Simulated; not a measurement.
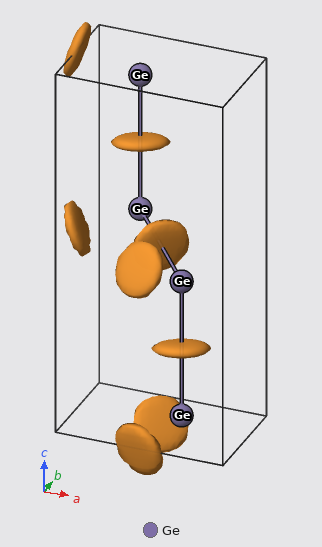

Ge. Isosurface of the electron localisation function at 0.7 (orange), seen slightly off an axis. Core shells and regions of very low density are left out. Sticks mark near contacts.

Space group P6₃/mmc; a structure from a database of computed crystals, not necessarily the ambient phase.

Level of theory: DFT LDA, plane waves, PAW.

Core electrons are frozen (PAW), and the valence fields are smoothed inside the atomic spheres.

What do the ELF domains correspond to?

The surface consists of eight regions between bonded Ge–Ge atoms (shared pairs), counted in one cell of 4 atoms. Regions shared between cells count once.

Values along the shortest contacts:
Ge–Ge (2.45 Å): the ELF peaks at about 0.75 between the atoms: localised, covalent bonding.

The run behind this (4 atoms in its input) took 9.8 s on one thread of Arm Neoverse V1. The host was shared, so the time is rough. The program was a development build.
